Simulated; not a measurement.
Single-point calculation, with input and output: ZnCu

- system: ZnCu (2 atoms in the cell)
- method: DFT, r2SCAN, paw_fr, spin-orbit coupling, Ueff = 2 eV on Cu d

The structure derives from an entry of the Crystallography Open Database. Figures and captions count atoms from 1; the log counts them from 0 in places.

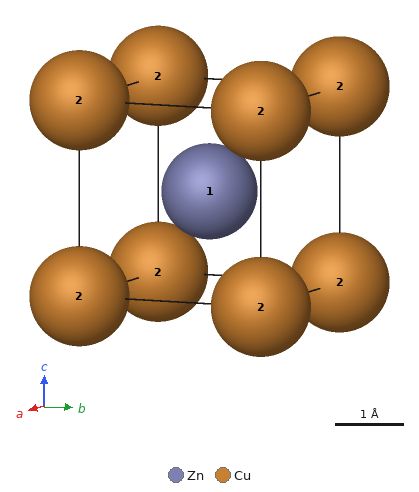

*The structure as given in the input (spheres-only view of the cell of the calculation, seen slightly off an axis; atoms are numbered from 1 in the order of the input). An atom can appear more than once, as a periodic image.*

Summary

```csv
quantity,value
outcome,converged
space group (tolerance 0.01 Å),Pm-3m (221)
electrons treated,31
free energy,−9953.1958 eV
Fermi energy,14.230 eV
net moment of the cell,0.00 μB
integrated absolute moment,0.00 μB
pressure,−3.22 GPa
largest force (length of the vector),under 0.001 eV/Å
hardware,"4 threads of AMD EPYC (Zen 3), 64 GiB of memory available, shared host"
wall time,19 s (CPU time 70 s)
peak memory,0.82 GiB
```

Notes

Settings chosen away from the usual ones: hamiltonian.pseudopotentials = {"kind": "paw_fr"}, magnetization = {"noncollinear": true, "spin_orbit": true}, hamiltonian.hubbard = {"sites": [{"species": "Cu", "l": "d", "u_eff": 2.0}], "double_counting": "amf"}.

Input
```yaml
crystal:
  lattice:
    - [2.9450015902, 0.0, 0.0]
    - [0.0, 2.9450015902, 0.0]
    - [0.0, 0.0, 2.9450015902]
  atoms:
    - { symbol: Zn, position: [0.5, 0.5, 0.5] }
    - { symbol: Cu, position: [0.0, 0.0, 0.0] }
basis:
  ecutwfc: 500
  ecutrho_ratio: 4
kpoints:
  mp_grid: { grid: [12, 12, 12] }
hamiltonian:
  xc: r2scan
  pseudopotentials: { kind: paw_fr }
  hubbard: { sites: [{ species: Cu, l: d, u_eff: 2.0 }], double_counting: amf }
scf:
  occupations: { method: gaussian, width: 0.05 }
output:
  forces: true
  stress: true
magnetization:
  noncollinear: true
  spin_orbit: true
```

Run as:
```bash
dft run input.yaml --threads 4 --pin off --max-ram 9216MiB --backend cpu --events-out ev --progress --plain --runs-dir out
```

Log
```
Zn: projections on atomic orbitals take those of the free atom [Ar] 3d10 4s2, of charge +0.00 (hamiltonian.pseudopotentials.projection_atoms); the dataset's partial waves leave at most 4.3e-10 of an orbital's norm unspanned inside its sphere
Cu: projections on atomic orbitals take those of the free atom [Ne] 3s2 3p6 3d10 4s1, of charge +0.00 (hamiltonian.pseudopotentials.projection_atoms); the dataset's partial waves leave at most 2.0e-9 of an orbital's norm unspanned inside its sphere
Engine: dft, x86_64-unknown-linux-gnu
Pseudopotentials: kind: paw_fr
Pseudopotential: Zn, paw_fr, valence charge 12, recommended cutoff 500 eV (meta_gga), Zn.paw#standard-fr
Pseudopotential: Cu, paw_fr, valence charge 19, recommended cutoff 500 eV (meta_gga), Cu.paw#standard-fr
Functional definition: r2SCAN
  parameter k0 = 0.174
  parameter k1 = 0.065
  parameter a1 = 4.9479
  exchange = r2scan_x(k0 = k0, k1 = k1, a1 = a1)
  correlation = r2scan_c
non-collinear run that drives no moment, with spin-orbit: no starting moment large enough to seed its density (crystal.atoms[].spin), no starting occupations that ask for one, no magnetisation constraint and no magnetic field, so the semilocal B_xc is pinned to zero
Crystal: 2 atoms, lattice volume = 25.542 Å³
Basis set: ecut = 500 eV, 619 PW (Γ), exchange–correlation on 96×96×96 points (64 copies of the dense FFT grid, shifted against one another)
Bands: 40, of which v1, the nominal top of the filled ones, is band 31 counted from 1 (30 counted from 0)
Symmetry: 48 space group operations + 48 with time reversal
Magnetic group: BNS 221.93 (UNI 1595), of the structure as read, at distance tolerance 2.9e-5 Å
k-points: 84 of 1728
Projection manifold: j_resolved (fully-relativistic pseudo-atomic orbitals)
Non-local potential: Zn, projectors of the file, l = 0: 2, l = 1: 4, l = 2: 6, l = 3: 2
Non-local potential: Cu, projectors of the file, l = 0: 3, l = 1: 4, l = 2: 6, l = 3: 2
PAW form: soft (Blöchl's): semilocal exchange-correlation on the pseudo side does not see the compensation charge
PAW frozen core: Zn, regenerated for the run's functional (the file was generated under x = pbe(κ = 0.804, μ = 0.2195149727645171), c = pbe(β = 0.06672455060314922))
PAW frozen core: Cu, regenerated for the run's functional (the file was generated under x = pbe(κ = 0.804, μ = 0.2195149727645171), c = pbe(β = 0.06672455060314922))
PAW one-centre angular grid: Zn, 590 points (default); XC on 297 of its mesh's 2673 points in the sphere
PAW one-centre angular grid: Cu, 590 points (default); XC on 160 Gauss nodes
Initial density: superposition of atomic densities (chi_scale 0.1, normalization cell, long waves kept (reshape's long-wave potential 0.00 eV rms))
Initial wavefunctions: pseudopotential atomic-orbital guess
Functional: x = r2scan, c = r2scan; τ floored in thin density (d = 2e-4 eV/Å³)
SCF iter   1: F=—  HF=-9954.381591 eV  |F-HF|=—  |Δ(HF+E_count)|=         —  Δρ=2.20e-1  dr2=8.76e0  dr2_τ=5.61e-3  dr2_m=0.00e0 (ungated)  ethr=3.10e-3  |M|=0.00e0 ∫|m|=0.00e0 μB  |m|>n=0.0e0 m-floor=0.0e0 τ_xc=0.0e0  β_m=0.30  ⟨swp⟩=8.0  Hψ=18065  notcnv=0  defer=18
preconditioner: auto → none  [insulator: Δε(μ)=0.083 eV  Ē_g=12.782 eV  σ=0.050 eV  W_gap=0.65  n_scr=6 (ndim 8)  ℏωp=35.2 eV  f_vac=0.000  D(μ)=0.81/eV (n_scr^D=6)  ε∞_Penn≈8.6]
SCF iter   2: F=—  HF=-9953.976475 eV  |F-HF|=—  |Δ(HF+E_count)|=   4.05e-1  Δρ=1.33e-1  dr2=2.74e0  dr2_τ=8.26e-3  dr2_m=0.00e0 (ungated)  ethr=3.10e-3  |M|=0.00e0 ∫|m|=0.00e0 μB  |m|>n=0.0e0 m-floor=0.0e0 τ_xc=0.0e0  β_m=0.25  ⟨swp⟩=3.1  Hψ=7988  notcnv=0  defer=318
SCF iter   3: F=—  HF=-9953.195106 eV  |F-HF|=—  |Δ(HF+E_count)|=   7.81e-1  Δρ=1.79e-2  dr2=5.21e-2  dr2_τ=3.60e-4  dr2_m=0.00e0 (ungated)  ethr=3.10e-3  |M|=0.00e0 ∫|m|=0.00e0 μB  |m|>n=0.0e0 m-floor=0.0e0 τ_xc=0.0e0  β_m=0.40  ⟨swp⟩=3.2  Hψ=6372  notcnv=0  defer=320
SCF iter   4: F=—  HF=-9953.208012 eV  |F-HF|=—  |Δ(HF+E_count)|=   1.29e-2  Δρ=2.34e-2  dr2=1.03e-1  dr2_τ=1.32e-4  dr2_m=0.00e0 (ungated)  ethr=1.68e-4  |M|=0.00e0 ∫|m|=0.00e0 μB  |m|>n=0.0e0 m-floor=0.0e0 τ_xc=0.0e0  β_m=0.45  ⟨swp⟩=3.1  Hψ=7286  notcnv=0  defer=320
SCF iter   5: F=—  HF=-9953.195423 eV  |F-HF|=—  |Δ(HF+E_count)|=   1.26e-2  Δρ=3.60e-3  dr2=1.31e-3  dr2_τ=4.75e-6  dr2_m=0.00e0 (ungated)  ethr=1.68e-4  |M|=0.00e0 ∫|m|=0.00e0 μB  |m|>n=0.0e0 m-floor=0.0e0 τ_xc=0.0e0  β_m=0.58  ⟨swp⟩=2.0  Hψ=4448  notcnv=0  defer=320
SCF iter   6: F=—  HF=-9953.196170 eV  |F-HF|=—  |Δ(HF+E_count)|=   7.47e-4  Δρ=3.50e-3  dr2=2.25e-3  dr2_τ=3.29e-6  dr2_m=0.00e0 (ungated)  ethr=4.23e-6  |M|=0.00e0 ∫|m|=0.00e0 μB  |m|>n=0.0e0 m-floor=0.0e0 τ_xc=0.0e0  β_m=0.58  ⟨swp⟩=2.1  Hψ=5814  notcnv=0  defer=318
SCF iter   7: F=—  HF=-9953.195843 eV  |F-HF|=—  |Δ(HF+E_count)|=   3.27e-4  Δρ=1.00e-3  dr2=1.94e-4  dr2_τ=2.44e-7  dr2_m=0.00e0 (ungated)  ethr=4.23e-6  |M|=0.00e0 ∫|m|=0.00e0 μB  |m|>n=0.0e0 m-floor=0.0e0 τ_xc=0.0e0  β_m=0.79  ⟨swp⟩=2.6  Hψ=4544  notcnv=0  defer=318
SCF iter   8: F=—  HF=-9953.195818 eV  |F-HF|=—  |Δ(HF+E_count)|=   2.55e-5  Δρ=3.93e-4  dr2=2.98e-5  dr2_τ=2.98e-8  dr2_m=0.00e0 (ungated)  ethr=6.24e-7  |M|=0.00e0 ∫|m|=0.00e0 μB  |m|>n=0.0e0 m-floor=0.0e0 τ_xc=0.0e0  β_m=0.89  ⟨swp⟩=1.1  Hψ=3080  notcnv=0  defer=318
SCF iter   9: F=—  HF=-9953.195813 eV  |F-HF|=—  |Δ(HF+E_count)|=   4.91e-6  Δρ=3.94e-5  dr2=3.31e-7  dr2_τ=4.65e-10  dr2_m=0.00e0 (ungated)  ethr=9.63e-8  |M|=0.00e0 ∫|m|=0.00e0 μB  |m|>n=0.0e0 m-floor=0.0e0 τ_xc=0.0e0  β_m=0.95  ⟨swp⟩=2.1  Hψ=3922  notcnv=0  defer=318
SCF iter  10: F=-9953.195813 eV  HF=-9953.195813 eV  |F-HF|=6.92e-9  |Δ(HF+E_count)|=   5.42e-8  Δρ=6.72e-6  dr2=8.53e-9  dr2_τ=7.69e-12  dr2_m=0.00e0 (ungated)  ethr=3.23e-10  |M|=0.00e0 ∫|m|=0.00e0 μB  |m|>n=0.0e0 m-floor=0.0e0 τ_xc=0.0e0  ⟨swp⟩=4.1  Hψ=11298  notcnv=0
SCF 1 converged in 10 iterations: F = -9953.195813 eV  dr2 = 8.53e-9
  greatest PAW one-centre occupation: 1.000 electrons in one spin orbital (limit 2), on the Cu atom at site 1 (counted from 0), in its partial waves of l = 0
```

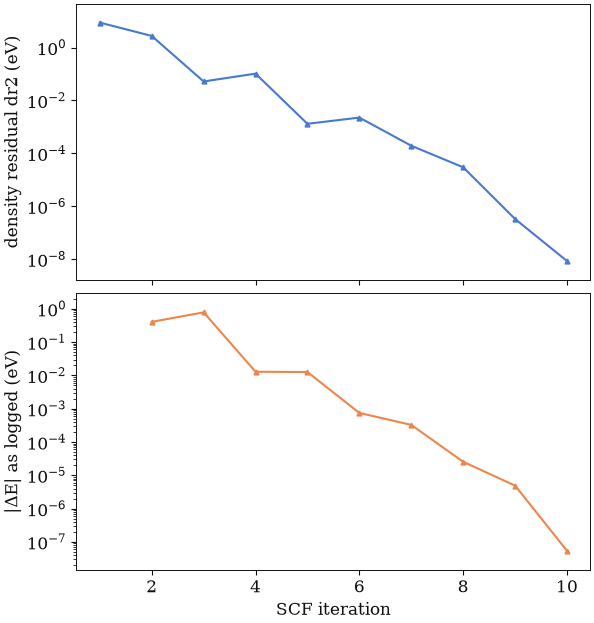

*Convergence of the self-consistent field: density residual dr2 and size of the energy change against the SCF iteration.*

The residual falls almost steadily, with no more than small rises.

```
SCF converged after 10 iterations
Magnetization: |M| = 0.0000 μB,  M = (+0.0000, +0.0000, +0.0000) μB
Absolute magnetization: 0.0000 μB (∫|m|)
  site 0: m = (+0.0000, +0.0000, +0.0000) μB, |m| = 0.0000 μB  (R = 1.05 Å)
  site 1: m = (+0.0000, +0.0000, +0.0000) μB, |m| = 0.0000 μB  (R = 1.05 Å)
Free energy (F): -9953.195813 eV
Harris-Foulkes:  -9953.195813 eV  (|F-HF|=6.92e-9)
Internal energy: -9953.195151 eV  (E = F + TS)
E sigma→0 (E₀):  -9953.195482 eV
Entropy (-TS):   -0.000662 eV (-0.331 meV/atom)
Fermi energy:    14.229571 eV
--- Per-component energies (eV) ---
  E_band       = -350.057160
  E_kinetic    = 430.562210
  E_local      = -5806.356006  (includes V_loc(G=0)·N_el)
  E_nonlocal   = 1009.725025
  E_hartree    = 2540.214639
  E_xc         = -208.531990
  E_vxc        = -179.720035  (∫ρ·V_xc dr)
  E_hubbard    = -0.000143  (on-site DFT+U / exact-exchange correction)
  E_vhub       = -0.000286  (the Hubbard potential's part of the band-sum identity)
  E_paw        = -3521.391677  (= ΣΔE_a)
  E_vpaw       = -896.895817  (= ΣTr[D̂ρ^β])
  E_aug_tail   = 0.000115  (compensation charges beyond the density's cutoff)
  E_vtau       = 12.206283  (kinetic-family band-sum trace: ∫τ·v_τ [+ j·A + Jᵃ·Aᵃ] dr)
  E_ewald      = -4396.945336
  E_core_change = -0.471988  (= ΣΔE_core)
  E_smearing   = -0.000662  (= −TS)
  E_closure    = 0.000000  (closes the sum)
  Σ components = -9953.195813   (vs F -9953.195813, Δ=0.00e0)
DFT+U double counting: amf (around mean field; hamiltonian.hubbard.double_counting)
--- Hubbard shell moments (per corrected site; Tr N, ν in electrons; μ in μ_B) ---
  shell 0: Tr N=9.8265  μ_S=(+0.0000, -0.0000, +0.0000)  μ_L=(-0.0000, +0.0000, +0.0000)  μ=(-0.0000, +0.0000, +0.0000)  ν=0.0037 (axis n/a)
--- Forces (eV/Å), atoms counted from 1 ---
  atom   1  Zn    -0.00000000    -0.00000000     0.00000000
  atom   2  Cu     0.00000000     0.00000000     0.00000000
  max |Σ_I F_I| component: 1.11e-25 eV/Å
--- Stress (GPa, compression-positive) ---
       -3.223490       0.000000       0.000000
        0.000000      -3.223490       0.000000
        0.000000       0.000000      -3.223490
  P = ⅓ Tr σ = -3.2235 GPa (-32.235 kbar)
Occupation matrices written to [file]
```
